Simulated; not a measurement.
**Run report: LaGa26Sb27, geometry relaxation (part 1 of 5)**

LaGa26Sb27 (defect cell, 54 atoms in the cell), computed with DFT PBE, scalar-relativistic, plane waves, PAW, spin-polarised.

The structure derives from an entry of the Crystallography Open Database.

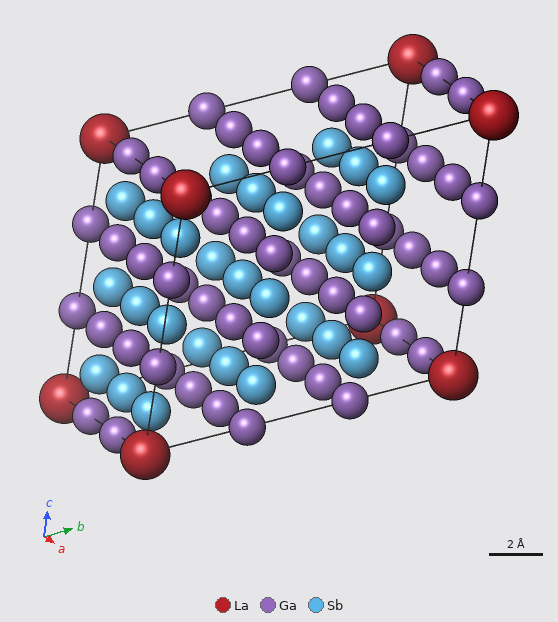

The input geometry (spheres-only view of the cell of the calculation, seen slightly off an axis). An atom can appear more than once, as a periodic image.

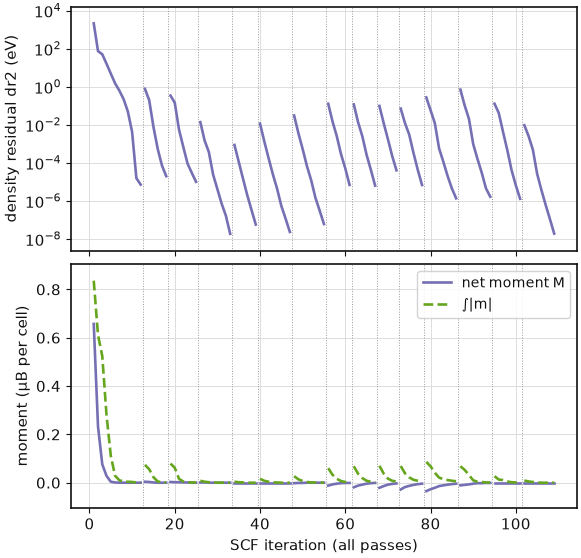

Convergence of the self-consistent field: density residual dr2 and magnetic moment against the SCF iteration. The dotted lines part the SCF passes of the relaxation: geometry steps, rejected trials and re-solves on a re-selected basis. The 15 passes take 5 to 12 iterations each, 109 in all. The net moment goes from 0.7 to 0.0 μB per cell, and ∫|m| falls to zero.

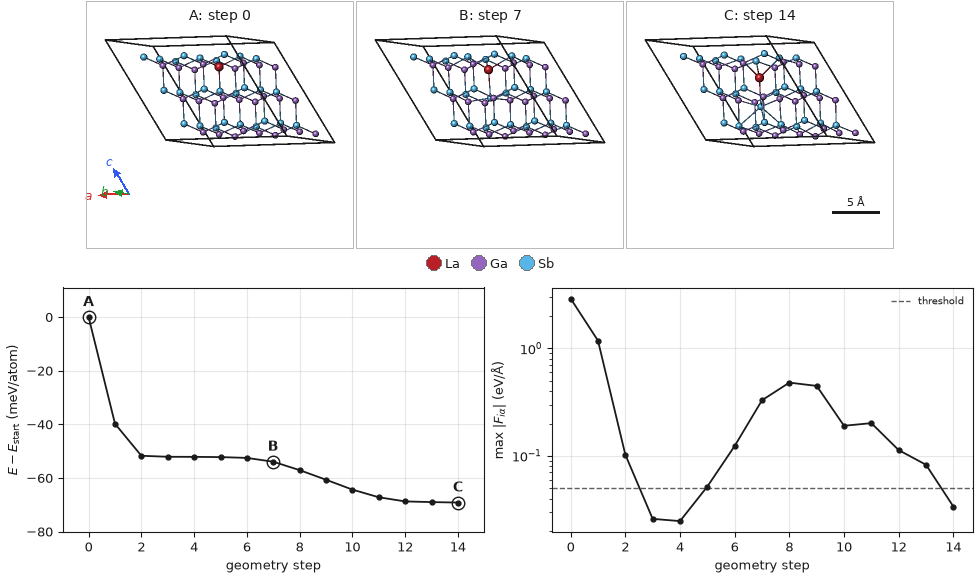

Frames of the relaxation (ball-and-stick view of the cell of the calculation (origin shifted), seen at an oblique angle) above the curves, on which the letters mark them (the first geometry is step 0 here and step 1 in the log).

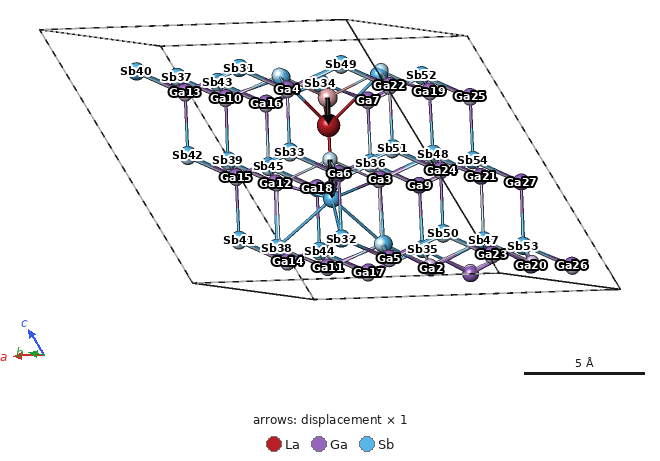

Start (faint) and end (solid) with the displacements as black arrows, at true length (ball-and-stick view of the cell of the calculation (origin shifted), seen at an oblique angle). The largest move is that of Sb30, 1.66 Å. By element the largest moves are Sb 1.66 Å, La 1.16 Å, Ga 0.14 Å. The cell doesn't change. Among the contacts that change: Sb30–Sb32 4.352 → 3.226 Å, Sb29–Sb30 4.320 → 3.219 Å, Sb30–Sb38 4.306 → 3.230 Å, La1–Sb30 2.602 → 3.093 Å. Among the angles that change: La1–Sb30–Ga3 110.0° → 71.5°, Sb29–Ga3–Sb30 109.5° → 72.6°, La1–Sb30–Ga6 108.0° → 71.4°. The energy falls by 69.1 meV per atom in 14 geometry steps. The largest force component goes from 2.9 to 0.034 eV/Å. (Atoms are counted from 1 in the order of the input.)

These pictures come from the run below.

**The input**
```yaml
crystal:
  lattice:
    - [0.0, 9.177, 9.177]
    - [9.177, 0.0, 9.177]
    - [9.177, 9.177, 0.0]
  atoms:
    - { symbol: La, position: [0.0017434207, 0.0020903204, -0.0045509161], spin: 0.5 }
    - { symbol: Ga, position: [0.0, 0.0, 0.333333] }
    - { symbol: Ga, position: [0.0, 0.0, 0.666667] }
    - { symbol: Ga, position: [0.0, 0.333333, 0.0] }
    - { symbol: Ga, position: [0.0, 0.333333, 0.333333] }
    - { symbol: Ga, position: [0.0, 0.333333, 0.666667] }
    - { symbol: Ga, position: [0.0, 0.666667, 0.0] }
    - { symbol: Ga, position: [0.0, 0.666667, 0.333333] }
    - { symbol: Ga, position: [0.0, 0.666667, 0.666667] }
    - { symbol: Ga, position: [0.333333, 0.0, 0.0] }
    - { symbol: Ga, position: [0.333333, 0.0, 0.333333] }
    - { symbol: Ga, position: [0.333333, 0.0, 0.666667] }
    - { symbol: Ga, position: [0.333333, 0.333333, 0.0] }
    - { symbol: Ga, position: [0.333333, 0.333333, 0.333333] }
    - { symbol: Ga, position: [0.333333, 0.333333, 0.666667] }
    - { symbol: Ga, position: [0.333333, 0.666667, 0.0] }
    - { symbol: Ga, position: [0.333333, 0.666667, 0.333333] }
    - { symbol: Ga, position: [0.333333, 0.666667, 0.666667] }
    - { symbol: Ga, position: [0.666667, 0.0, 0.0] }
    - { symbol: Ga, position: [0.666667, 0.0, 0.333333] }
    - { symbol: Ga, position: [0.666667, 0.0, 0.666667] }
    - { symbol: Ga, position: [0.666667, 0.333333, 0.0] }
    - { symbol: Ga, position: [0.666667, 0.333333, 0.333333] }
    - { symbol: Ga, position: [0.666667, 0.333333, 0.666667] }
    - { symbol: Ga, position: [0.666667, 0.666667, 0.0] }
    - { symbol: Ga, position: [0.666667, 0.666667, 0.333333] }
    - { symbol: Ga, position: [0.666667, 0.666667, 0.666667] }
    - { symbol: Sb, position: [0.0841130284, 0.0832371868, 0.0818262503], spin: 0.5 }
    - { symbol: Sb, position: [0.083333, 0.083333, 0.416667] }
    - { symbol: Sb, position: [0.0863696897, 0.0793329862, 0.7499562451], spin: 0.5 }
    - { symbol: Sb, position: [0.083333, 0.416667, 0.083333] }
    - { symbol: Sb, position: [0.083333, 0.416667, 0.416667] }
    - { symbol: Sb, position: [0.083333, 0.416667, 0.75] }
    - { symbol: Sb, position: [0.0799698162, 0.754042389, 0.0785493091], spin: 0.5 }
    - { symbol: Sb, position: [0.083333, 0.75, 0.416667] }
    - { symbol: Sb, position: [0.083333, 0.75, 0.75] }
    - { symbol: Sb, position: [0.416667, 0.083333, 0.083333] }
    - { symbol: Sb, position: [0.416667, 0.083333, 0.416667] }
    - { symbol: Sb, position: [0.416667, 0.083333, 0.75] }
    - { symbol: Sb, position: [0.416667, 0.416667, 0.083333] }
    - { symbol: Sb, position: [0.416667, 0.416667, 0.416667] }
    - { symbol: Sb, position: [0.416667, 0.416667, 0.75] }
    - { symbol: Sb, position: [0.416667, 0.75, 0.083333] }
    - { symbol: Sb, position: [0.416667, 0.75, 0.416667] }
    - { symbol: Sb, position: [0.416667, 0.75, 0.75] }
    - { symbol: Sb, position: [0.7533544922, 0.0739546176, 0.0873647195], spin: 0.5 }
    - { symbol: Sb, position: [0.75, 0.083333, 0.416667] }
    - { symbol: Sb, position: [0.75, 0.083333, 0.75] }
    - { symbol: Sb, position: [0.75, 0.416667, 0.083333] }
    - { symbol: Sb, position: [0.75, 0.416667, 0.416667] }
    - { symbol: Sb, position: [0.75, 0.416667, 0.75] }
    - { symbol: Sb, position: [0.75, 0.75, 0.083333] }
    - { symbol: Sb, position: [0.75, 0.75, 0.416667] }
    - { symbol: Sb, position: [0.75, 0.75, 0.75] }
magnetization:
  spin_polarized: true
basis:
  ecutwfc: 420
  fft_grid_basis: typed
kpoints:
  mp_grid: { grid: [1, 1, 1] }
hamiltonian:
  xc: pbe
  pseudopotentials: { kind: paw }
scf:
  occupations: { method: gaussian, width: 0.05 }
output:
  forces: true
  stress: false
  eigenvalues: false
  bader: false
  write_density: false
  volumetric_format: npy
  populations: true
relax:
  adjacent_minimum: "off"
  max_steps: 30
  f_tol: 0.05
```

Run as:
```bash
dft run input.yaml --threads 8 --pin off --max-ram 16384MiB --backend cpu --events-out ev --progress --plain --runs-dir out
```

**Output**
```
settings of this run that can trade accuracy for cost: output.eigenvalues: false. Do not mix this run's numbers with those of runs without the same settings; the input reference describes each key
La: projections on atomic orbitals take those of the free atom [Kr 4d10] 4f0 5s2 5p6 5d1 6s2, of charge +0.00 (hamiltonian.pseudopotentials.projection_atoms); the dataset's partial waves leave at most 1.9e-5 of an orbital's norm unspanned inside its sphere
Engine: dft, aarch64-unknown-linux-gnu
Pseudopotentials: kind: paw
Pseudopotential: La, paw, valence charge 11, recommended cutoff 420 eV (normal), La.paw
Pseudopotential: Ga, paw, valence charge 13, recommended cutoff 420 eV (normal), Ga.paw
Pseudopotential: Sb, paw, valence charge 15, recommended cutoff 420 eV (normal), Sb.paw
Functional definition: PBE
  parameter kappa = 0.804
  parameter beta = 0.06672455060314922
  exchange = pbe_x(kappa = kappa, mu = beta*pi^2/3)
  correlation = pbe_c(beta = beta)
Crystal: 54 atoms, lattice volume = 1545.725 Å³
Basis set: ecut = 420 eV, 30395 PW (Γ), exchange–correlation on 180×180×180 points (8 copies of the dense FFT grid, shifted against one another)
Bands: 454, of which v1, the nominal top of the filled ones, is band 377 counted from 1 (376 counted from 0)
Symmetry: 1 space group operations
Space group: P1 (ITA 1), of the structure as read, at distance tolerance 1.2e-4 Å
Magnetic group: BNS 1.1 (UNI 1), of the structure as read, at distance tolerance 1.2e-4 Å
k-points: 1
Non-local potential: La, projectors of the file, l = 0: 3, l = 1: 2, l = 2: 2, l = 3: 3
Non-local potential: Ga, projectors of the file, l = 0: 2, l = 1: 2, l = 2: 3, l = 3: 1
Non-local potential: Sb, projectors of the file, l = 0: 2, l = 1: 2, l = 2: 2, l = 3: 2
PAW form: soft (Blöchl's): semilocal exchange-correlation on the pseudo side does not see the compensation charge
PAW one-centre angular grid: La, 590 points (default); XC on 64 Gauss nodes
PAW one-centre angular grid: Ga, 590 points (default); XC on 64 Gauss nodes
PAW one-centre angular grid: Sb, 590 points (default); XC on 64 Gauss nodes
Initial density: superposition of atomic densities (chi_scale 0.1, normalization cell, long waves kept (reshape's long-wave potential 0.14 eV rms))
Starting moments: Σ|m| = 2.5 μB on 5 of 54 sites
Initial wavefunctions: pseudopotential atomic-orbital guess
Functional: x = pbe(κ = 0.804, μ = 0.2195149727645171), c = pbe(β = 0.06672455060314922)
SCF iter   1: F=—  HF=-279714.494769 eV  |F-HF|=—  |Δ(HF+E_count)|=         —  Δρ=1.20e-1 (↑1.17e-1 ↓1.20e-1)  dr2=2.16e3  dr2_m=8.53e-2  M=0.657 μB ∫|m|=0.836 μB  β_m=0.30  ethr=3.10e-3  ⟨swp⟩=6.0  Hψ=3244  notcnv=0  defer=44
Mixer restart at iter 1: flushing history
preconditioner: auto → Kerker (q_TF=auto, 2.421 Å⁻¹)  [metal: Δε(μ)=0.027 eV  Ē_g=12.667 eV  σ=0.050 eV  W_gap=0.29  n_scr=338 (ndim 8)  ℏωp=20.7 eV  f_vac=0.006  D(μ)=125.73/eV (n_scr^D=1458)]
spin=Collinear: Kerker preconditioning applied to the charge; magnetization (m = ρ↑ − ρ↓) channel mixes plain (no charge-response kernel on spin).
SCF iter   2: F=—  HF=-279711.766535 eV  |F-HF|=—  |Δ(HF+E_count)|=    2.73e0  Δρ=3.34e-2 (↑3.34e-2 ↓3.23e-2)  dr2=7.52e1  dr2_m=4.32e-2  M=0.233 μB ∫|m|=0.611 μB  β_m=0.27  ethr=3.10e-3  ⟨swp⟩=4.0  Hψ=2843  notcnv=0  defer=129
preconditioner: auto → Resta (q_TF=auto, 2.421 Å⁻¹)  ε∞=3.4  [insulator: Δε(μ)=0.088 eV  Ē_g=13.520 eV  σ=0.050 eV  W_gap=0.78  n_scr=338 (ndim 8)  ℏωp=20.7 eV  f_vac=0.006  D(μ)=19.02/eV (n_scr^D=64)  ε∞_Penn≈3.4]
spin=Collinear: Resta preconditioning applied to the charge; magnetization (m = ρ↑ − ρ↓) channel mixes plain (no charge-response kernel on spin).
SCF iter   3: F=—  HF=-279701.385938 eV  |F-HF|=—  |Δ(HF+E_count)|=    1.04e1  Δρ=2.66e-2 (↑2.66e-2 ↓2.57e-2)  dr2=5.10e1  dr2_m=2.86e-2  M=0.076 μB ∫|m|=0.524 μB  β_m=0.59  ethr=3.10e-3  ⟨swp⟩=2.5  Hψ=1554  notcnv=0  defer=132
SCF iter   4: F=—  HF=-279685.761966 eV  |F-HF|=—  |Δ(HF+E_count)|=    1.56e1  Δρ=1.22e-2 (↑1.22e-2 ↓1.18e-2)  dr2=1.62e1  dr2_m=3.31e-3  M=0.028 μB ∫|m|=0.279 μB  β_m=0.79  ethr=3.10e-3  ⟨swp⟩=4.0  Hψ=1636  notcnv=0  defer=132
SCF iter   5: F=—  HF=-279681.840474 eV  |F-HF|=—  |Δ(HF+E_count)|=    3.92e0  Δρ=6.17e-3 (↑6.04e-3 ↓6.17e-3)  dr2=4.91e0  dr2_m=2.74e-4  M=0.004 μB ∫|m|=0.111 μB  β_m=0.80  ethr=2.15e-3  ⟨swp⟩=2.5  Hψ=1762  notcnv=0  defer=132
SCF iter   6: F=—  HF=-279680.857720 eV  |F-HF|=—  |Δ(HF+E_count)|=   9.83e-1  Δρ=3.57e-3 (↑3.53e-3 ↓3.57e-3)  dr2=1.53e0  dr2_m=4.46e-5  M=0.001 μB ∫|m|=0.029 μB  β_m=0.72  ethr=6.51e-4  ⟨swp⟩=2.0  Hψ=1753  notcnv=0  defer=132
SCF iter   7: F=—  HF=-279680.563962 eV  |F-HF|=—  |Δ(HF+E_count)|=         —  Δρ=2.29e-3 (↑2.28e-3 ↓2.29e-3)  dr2=6.32e-1  dr2_m=8.96e-6  M=0.000 μB ∫|m|=0.010 μB  β_m=0.72  ethr=2.03e-4  ⟨swp⟩=2.0  Hψ=1684  notcnv=0  defer=132
SCF iter   8: F=—  HF=-279680.434983 eV  |F-HF|=—  |Δ(HF+E_count)|=   1.29e-1  Δρ=1.34e-3 (↑1.34e-3 ↓1.33e-3)  dr2=2.25e-1  dr2_m=1.59e-6  M=0.000 μB ∫|m|=0.005 μB  β_m=0.86  ethr=8.39e-5  ⟨swp⟩=2.0  Hψ=1684  notcnv=0  defer=132
SCF iter   9: F=—  HF=-279680.383640 eV  |F-HF|=—  |Δ(HF+E_count)|=   5.13e-2  Δρ=6.40e-4 (↑6.35e-4 ↓6.40e-4)  dr2=5.02e-2  dr2_m=7.49e-7  M=0.000 μB ∫|m|=0.004 μB  β_m=0.79  ethr=2.98e-5  ⟨swp⟩=2.0  Hψ=1699  notcnv=0  defer=132
SCF iter  10: F=—  HF=-279680.369873 eV  |F-HF|=—  |Δ(HF+E_count)|=   1.38e-2  Δρ=1.85e-4 (↑1.85e-4 ↓1.84e-4)  dr2=4.18e-3  dr2_m=3.69e-7  M=-0.000 μB ∫|m|=0.003 μB  β_m=0.89  ethr=6.66e-6  ⟨swp⟩=2.0  Hψ=1670  notcnv=0  defer=132
SCF iter  11: F=—  HF=-279680.368783 eV  |F-HF|=—  |Δ(HF+E_count)|=   1.09e-3  Δρ=1.41e-5 (↑1.41e-5 ↓1.38e-5)  dr2=1.57e-5  dr2_m=2.47e-8  M=-0.000 μB ∫|m|=0.001 μB  β_m=0.95  ethr=5.54e-7  ⟨swp⟩=3.0  Hψ=1664  notcnv=0  defer=132
SCF iter  12: F=-279680.368804 eV  HF=-279680.368813 eV  |F-HF|=9.85e-6  |Δ(HF+E_count)|=   3.08e-5  Δρ=9.71e-6 (↑9.71e-6 ↓9.56e-6)  dr2=7.22e-6  dr2_m=1.90e-9  M=0.000 μB ∫|m|=0.000 μB  ethr=2.08e-9  ⟨swp⟩=2.0  Hψ=2856  notcnv=0
WARN: the starting moments were not kept: the SCF closed with an absolute magnetisation of 1.3e-4 μB, where they sum to 2.5 μB in size (5 sites). That is at most 0.1 of that sum. Measured as dr2_m measures the in/out step, that magnetisation stands 1.8e-10 eV from none, at or under the dr2_threshold of 6.3e-5 eV: it is no larger than a step whose dr2_m would equal this threshold. The system may hold no moment; this SCF shows only that its start led to no more than that. To try another start: raise the starting moments (crystal.atoms[].spin, magnetization.per_species, magnetization.initial_magnetization, or on a non-collinear deck that types none of these the spinor_matrix: blocks that start its atoms; where the total moment is fixed, keep their sum and leave initial_magnetization as it is; typed ones take the place of any that the run laid by itself, positive ones on a crystal's lanthanoids without a Hubbard term where scf.initial_density.shell_occupations: [] is typed) or, if the notice of its spin-set hold's release reads "site moments contracting" or "site moments show no strong build", lengthen the hold (scf.mixing.spin_hold: { on: { confirm: 4 } }). Each may lead to a state that holds a moment. A second SCF, from the converged charge density, with the starting moments and any scf.initial_density.shell_occupations laid on it anew, would have followed, and was not run: the deck does not ask for one (magnetization.retry_lost_moments is false, the default). To let it run, set magnetization.retry_lost_moments: true and run the deck again, where that key's refused combinations let it; where memory then withholds it, that run's warning says so.
SCF 1 converged in 12 iterations: F = -279680.368804 eV  dr2 = 7.22e-6
  greatest PAW one-centre occupation: 0.996 electrons in one spin orbital (limit 2), on the Sb atom at site 29 (counted from 0), in its partial waves of l = 2
relax step   1: F+E_penalty+E_count = -279680.36880362 eV  Δ(F+E_penalty+E_count) = +0.000e0 eV  max|allowed force component| = 2.915e0 eV/Å  Δτ_max = 0.0000 Å  (12 SCF iters, dr2 threshold 6.25e-5 eV, accepted)
Initial density: handed on by an earlier stage of this run
Starting moments: Σ|m| = 2.5 μB on 5 of 54 sites; this step starts from the density that it was given
Initial wavefunctions: those handed on with the density
iter 1 solved again at ethr=1.03e-4 eV; its pass at ethr=3.10e-3 eV (dr2=7.74e-1 eV) is discarded
```

Time and hardware: the run behind this (54 atoms in its input) took 4.7 min (wall time) on 8 threads of Arm Neoverse V2, with a peak memory of 3.9 GiB. The host was shared, so the time is rough. The program was a development build.
